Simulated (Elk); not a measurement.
**Collinear magnetic orders of TiAg with Elk**

Wanted: the moments of TiAg and the energy of each order that was tried.

Calculated with Elk 11.2.3 (patched build); PBEsol; all-electron APW+lo, Dirac cores, scalar-relativistic bands.

## Step 1: The starting structure

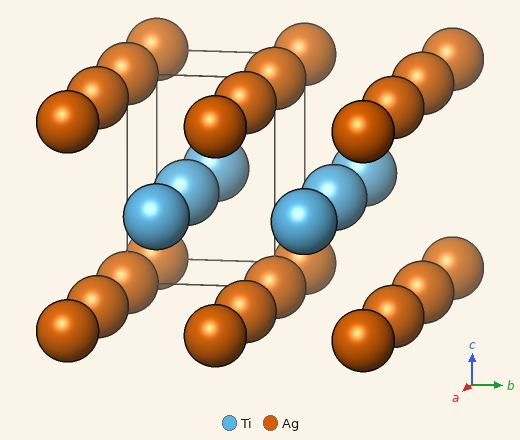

The starting structure, seen slightly off an axis (titanium blue, silver orange). 3×2×1 cells are drawn. Some periodic images of atoms are drawn too.

Structure file:

```cif
data_structure
_symmetry_space_group_name_H-M 'P 1'
_symmetry_Int_Tables_number 1
_cell_length_a 2.9020
_cell_length_b 2.9020
_cell_length_c 4.0770
_cell_angle_alpha 90.000
_cell_angle_beta 90.000
_cell_angle_gamma 90.000
_cell_volume 34.33
loop_
_atom_site_label
_atom_site_type_symbol
_atom_site_fract_x
_atom_site_fract_y
_atom_site_fract_z
_atom_site_occupancy
Ti1 Ti 0.50000 0.50000 0.50000 1
Ag2 Ag 0.00000 0.00000 0.00000 1
```

## Step 2: Order 1, typed as ferro +

Parallel moments need no larger cell; this start tests for a ferromagnetic state only.

The last three numbers of an atom's line are a seed field in its sphere. It points against the wanted moment and shrinks by the factor reducebf each loop.

File elk.in:

```
tasks
  0
  33
  73

xctype
  22

rgkmax
  7.0

nempty
  12

swidth
  0.003

reducebf
  0.5

epsengy
  1e-05

maxscl
  100

lmaxi
  2

spinpol
  .true.

sppath
  './'

avec
  5.48398521366 0.00000000000 0.00000000000
  0.00000000000 5.48398521366 0.00000000000
  0.00000000000 0.00000000000 7.70441341010

atoms
  2
  'Ti.in'
  1
  0.5000000000 0.5000000000 0.5000000000   0.000000 0.000000 -0.030000
  'Ag.in'
  1
  0.0000000000 0.0000000000 0.0000000000   0.000000 0.000000 0.000000

ngridk
  8 8 8

plot3d
  0 0 0
  1 0 0
  0 1 0
  0 0 1
  15 15 21
```

Started as:

```bash
$ OMP_NUM_THREADS=4 elk
```

Numbers of over 12 decimals in the logs are rounded to 6 here.

Log:

```text
┌─────────────────────────┐
│ Elk code version 11.2.3 │
└─────────────────────────┘

All units are atomic (Hartree, Bohr, etc.)

┌─────────────────────────────────────────────────┐
│ Ground-state run starting from atomic densities │
└─────────────────────────────────────────────────┘

Lattice vectors :
   5.483985214       0.000000000       0.000000000
   0.000000000       5.483985214       0.000000000
   0.000000000       0.000000000       7.704413410

Reciprocal lattice vectors :
   1.145733452       0.000000000       0.000000000
   0.000000000       1.145733452       0.000000000
   0.000000000       0.000000000      0.8155306540

Unit cell volume      :    231.7032518
Brillouin zone volume :    1.070551283

Muffin-tin inner radius fraction :   0.1000000000E-01

Nuclei treated as point charges

Species : 1 (Ti)
 parameters loaded from : Ti.in
 name : titanium
 nuclear charge    :   -22.00000000
 electronic charge :    22.00000000
 atomic mass :    87256.20317
 muffin-tin radius :    2.400000000
 number of radial points in muffin-tin :    993
 inner part over the whole radius :   0.9985722337E-02
 number on inner part of muffin-tin    :    699
 approximate nuclear radius :   0.6805665174E-04
 number of mesh points to nuclear radius :    325
 atomic positions (lattice), magnetic fields (Cartesian) :
  1 :   0.00000000  0.00000000  0.00000000    0.00000000  0.00000000 -0.03000000

Species : 2 (Ag)
 parameters loaded from : Ag.in
 name : silver
 nuclear charge    :   -47.00000000
 electronic charge :    47.00000000
 atomic mass :    196631.6998
 muffin-tin radius :    2.600000000
 number of radial points in muffin-tin :   1193
 inner part over the whole radius :   0.9869554211E-02
 number on inner part of muffin-tin    :    849
 approximate nuclear radius :   0.8648227117E-04
 number of mesh points to nuclear radius :    425
 atomic positions (lattice), magnetic fields (Cartesian) :
  1 :   0.50000000  0.50000000  0.50000000    0.00000000  0.00000000  0.00000000

Total number of atoms per unit cell :    2
Total muffin-tin volume :    131.5280124
 ratio of muffin-tin to unit cell volume :   0.5676571711

Spin treatment :
 spin-polarised
 global magnetic field (Cartesian) :    0.000000000       0.000000000       0.000000000
 collinear magnetisation in z-direction

Number of Bravais lattice symmetries :   16
Number of crystal symmetries         :   16
Crystal has inversion symmetry
Real symmetric eigensolver will be used

k-point grid :      8     8     8
k-point offset :    0.000000000       0.000000000       0.000000000
k-point set is reduced with full crystal symmetry group
Total number of k-points :       75

Muffin-tin radius times maximum |G+k| :    7.000000000
 using average radius
Maximum |G+k| for APW functions       :    2.800000000
Maximum (1/2)|G+k|²                   :    3.920000000
Maximum |G| for potential and density :    12.00000000
Constant for pseudocharge density :    8
 order of it for each species :   15  15
 order of it for pair densities of each species (exact exchange by exxq0 0: 15) :    9  11
Radial integration step length :    1

G-vector grid sizes :     21    21    30
Number of G-vectors :     6777

Maximum angular momentum used for
 APW functions            :    8
 outer part of muffin-tin :    6
 inner part of muffin-tin :    2

Total nuclear charge    :   -69.00000000
Total core charge       :    38.00000000
Total valence charge    :    31.00000000
Total excess charge     :    0.000000000
Total electronic charge :    69.00000000

Effective Wigner radius, rₛ :   0.9289624144

Number of empty states         :     24
Total number of valence states :     80
Total number of core states    :     38

Third-order local-orbitals added for an l without core states : T
Total number of local-orbitals :     36

Exchange-correlation functional :     22     0     0
 PBEsol, Phys. Rev. Lett. 100, 136406 (2008)
 gradient requirement :    1
 generalised gradient approximation (GGA)

Smearing type :    3
 Fermi-Dirac
Smearing width :   0.3000000000E-02
Effective electronic temperature (K) :    947.3250744

Mixing type :    3
 Broyden mixing, J. Phys. A: Math. Gen. 17, L317 (1984)

Kohn-Sham potential initialised from atomic data

┌──────────────────────────────┐
│ Self-consistent loop started │
└──────────────────────────────┘

┌─────────────────┐
│ Loop number : 1 │
└─────────────────┘

Energies :
 Fermi                       :     0.172965
 sum of occupied eigenvalues :     -3681.9690398652
 electron kinetic            :      6410.2886959059
 core electron kinetic       :      6155.2570198915
 Coulomb                     :     -12390.506674002
 Coulomb potential           :     -9866.6332856154
 nuclear-nuclear             :     -750.97181126435
 electron-nuclear            :     -13435.240958894
 Hartree                     :      1795.7060961563
 Madelung                    :     -7457.1900311941
 xc potential                :     -225.59183508985
 xc effective B-field        :    -0.17186525469130E-01
 external B-field            :      0.000000
 exchange                    :     -183.45666156465
 correlation                 :     -3.936889
 electron entropic           :    -0.21409575789930E-02
 total energy                :     -6167.6136697606
 (external B-field energy excluded from total)

Density of states at Fermi energy :    72.18219219
 (states/Hartree/unit cell)

Estimated indirect band gap :   0.1395135084E-03
 from k-point 22 to k-point 54
Estimated direct band gap   :   0.2436853103E-02
 at k-point 3

Charges :
 core                        :    38.00000000
 valence                     :    31.00000000
 interstitial                :    2.964166678
 muffin-tins (core leakage)
  species : 1 (Ti)
   atom 1                    :    20.66480433     ( -0.2204005725E-06)
  species : 2 (Ag)
   atom 1                    :    45.37102900     ( -0.3321877706E-06)
 total in muffin-tins        :    66.03583332
 total calculated charge     :    69.00094144
 total charge                :    69.00000000
 error                       :   0.9414406937E-03

Moments :
 interstitial                :   0.1390109503
 muffin-tins
  species : 1 (Ti)
   atom 1                    :   0.9178756765
  species : 2 (Ag)
   atom 1                    :   0.3539669177E-01
 total in muffin-tins        :   0.9532723682
 total moment                :    1.092283319

┌─────────────────┐
│ Loop number : 2 │
└─────────────────┘

Energies :
 Fermi                       :     0.173925
 sum of occupied eigenvalues :     -3682.1468964702
 electron kinetic            :      6408.5005374967
 core electron kinetic       :      6153.4004527136
 Coulomb                     :     -12391.115432083
 Coulomb potential           :     -9865.8128649036
 nuclear-nuclear             :     -750.97181126435
 electron-nuclear            :     -13437.288628683
 Hartree                     :      1797.1450078643
 Madelung                    :     -7458.2089996314
 xc potential                :     -224.80322372726
 xc effective B-field        :    -0.17102079566843E-01
 external B-field            :      0.000000
 exchange                    :     -183.49484842050
 correlation                 :     -3.937336
 electron entropic           :    -0.20758820513912E-02
 total energy                :     -6170.0491546550
 (external B-field energy excluded from total)

Density of states at Fermi energy :    69.53006906
 (states/Hartree/unit cell)

Estimated indirect band gap :   0.8275575559E-03
 from k-point 3 to k-point 36
Estimated direct band gap   :   0.1621726658E-02
 at k-point 3

Charges :
 core                        :    38.00000000
 valence                     :    31.00000000
 interstitial                :    2.947811117
 muffin-tins (core leakage)
  species : 1 (Ti)
   atom 1                    :    20.61772889     ( -0.2204003415E-06)
  species : 2 (Ag)
   atom 1                    :    45.43445999     ( -0.3321927977E-06)
 total in muffin-tins        :    66.05218888
 total calculated charge     :    69.00094209
 total charge                :    69.00000000
 error                       :   0.9420854387E-03

Moments :
 interstitial                :   0.1421492550
 muffin-tins
  species : 1 (Ti)
   atom 1                    :   0.9098673098
  species : 2 (Ag)
   atom 1                    :   0.3048466672E-01
 total in muffin-tins        :   0.9403519765
 total moment                :    1.082501231

RMS change in Kohn-Sham potential (target) :    4.315611525     (  0.1000000000E-05)
Absolute change in total energy (target)   :    2.435484894     (  0.1000000000E-04)

[... loops 3 to 21 left out ...]

┌──────────────────┐
│ Loop number : 22 │
└──────────────────┘

Energies :
 Fermi                       :     0.270180
 sum of occupied eigenvalues :     -3680.4027166706
 electron kinetic            :      6420.9907259163
 core electron kinetic       :      6155.3890825914
 Coulomb                     :     -12400.520891295
 Coulomb potential           :     -9854.3905051657
 nuclear-nuclear             :     -750.97181126435
 electron-nuclear            :     -13467.701283644
 Hartree                     :      1818.1522036136
 Madelung                    :     -7473.3256387119
 xc potential                :     -246.99712725887
 xc effective B-field        :    -0.58100551069382E-02
 external B-field            :      0.000000
 exchange                    :     -184.17504560189
 correlation                 :     -3.945072
 electron entropic           :    -0.19904157619874E-02
 total energy                :     -6167.6522731131
 (external B-field energy excluded from total)

Density of states at Fermi energy :    66.08467686
 (states/Hartree/unit cell)

Estimated indirect band gap :   0.3720209026E-03
 from k-point 51 to k-point 29
Estimated direct band gap   :   0.4426562379E-02
 at k-point 3

Charges :
 core                        :    38.00000000
 valence                     :    31.00000000
 interstitial                :    2.627605210
 muffin-tins (core leakage)
  species : 1 (Ti)
   atom 1                    :    20.24744359     ( -0.2204210272E-06)
  species : 2 (Ag)
   atom 1                    :    46.12495120     ( -0.3322782547E-06)
 total in muffin-tins        :    66.37239479
 total calculated charge     :    69.00091086
 total charge                :    69.00000000
 error                       :   0.9108644759E-03

Moments :
 interstitial                :   0.1242393476
 muffin-tins
  species : 1 (Ti)
   atom 1                    :   0.4372792518
  species : 2 (Ag)
   atom 1                    :   0.2291587193E-01
 total in muffin-tins        :   0.4601951237
 total moment                :   0.5844344714

RMS change in Kohn-Sham potential (target) :   0.4302522799E-06 (  0.1000000000E-05)
Absolute change in total energy (target)   :   0.9728890291E-05 (  0.1000000000E-04)

Convergence targets achieved

┌──────────────────┐
│ Loop number : 23 │
└──────────────────┘

Energies :
 Fermi                       :     0.270180
 sum of occupied eigenvalues :     -3680.4027105939
 electron kinetic            :      6420.9907250831
 core electron kinetic       :      6155.3890841820
 Coulomb                     :     -12400.520884654
 Coulomb potential           :     -9854.3905086136
 nuclear-nuclear             :     -750.97181126435
 electron-nuclear            :     -13467.701267000
 Hartree                     :      1818.1521936109
 Madelung                    :     -7473.3256303468
 xc potential                :     -246.99711690844
 xc effective B-field        :    -0.58102218795689E-02
 external B-field            :      0.000000
 exchange                    :     -184.17504547743
 correlation                 :     -3.945072
 electron entropic           :    -0.19904058801807E-02
 total energy                :     -6167.6522671498
 (external B-field energy excluded from total)

Density of states at Fermi energy :    66.08427426
 (states/Hartree/unit cell)

Estimated indirect band gap :   0.3717658123E-03
 from k-point 51 to k-point 29
Estimated direct band gap   :   0.4426591851E-02
 at k-point 3

Charges :
 core                        :    38.00000000
 valence                     :    31.00000000
 interstitial                :    2.627605199
 muffin-tins (core leakage)
  species : 1 (Ti)
   atom 1                    :    20.24744396     ( -0.2204217999E-06)
  species : 2 (Ag)
   atom 1                    :    46.12495084     ( -0.3322772955E-06)
 total in muffin-tins        :    66.37239480
 total calculated charge     :    69.00091086
 total charge                :    69.00000000
 error                       :   0.9108644287E-03

Moments :
 interstitial                :   0.1242415488
 muffin-tins
  species : 1 (Ti)
   atom 1                    :   0.4372866166
  species : 2 (Ag)
   atom 1                    :   0.2291569246E-01
 total in muffin-tins        :   0.4602023091
 total moment                :   0.5844438579

┌──────────────────────────────┐
│ Self-consistent loop stopped │
└──────────────────────────────┘

Wrote STATE.OUT
```

The job ended after 77 s (4 threads of Arm Neoverse V1, shared host; peak memory 0.26 GiB; 5 min of CPU time).

Spin moment in the muffin-tin sphere by atom:

```tsv
atom	spin moment in the muffin-tin sphere (μB)
Ti1	0.437
Ag2	0.023
```

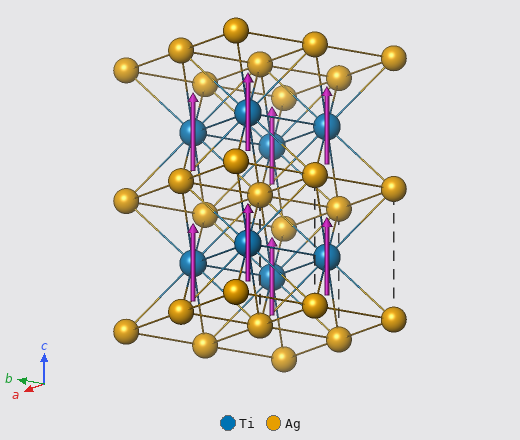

Spin moment in the muffin-tin sphere as arrows, the longest 0.437 μB. Up and down stand for the sign. Arrows give size and sign along the axis of quantisation, drawn up and down the page. 2×2×2 cells are drawn. Some periodic images of atoms are drawn too.

This step gave:

```yaml
density_of_states_at_the_fermi_level: 2.429 states/eV/cell
moment_between_the_spheres: 0.1242 μB
magnetization: 0.5844 μB
final_state: ferromagnetic
```

After 23 cycles the largest moment stands at 0.437 μB.

(Part 1 of 3 ends here.)

[Logs and program files are shortened in this print: banners, set-up blocks, solver, clock and traceback lines can be left out without a mark of their own.]

[Logs are printed without paths, hosts, clocks, repeated set-up lines and the standing remarks that a program may print on its own settings, such as how far it seeks lower states.]

[Hosts, paths, dates, database ids (printed as entryN), source tags and the programs' standing remarks are cut or masked in the printed files.]

[Where a cell is said to come from a database of computed structures, the database is the Materials Project.]
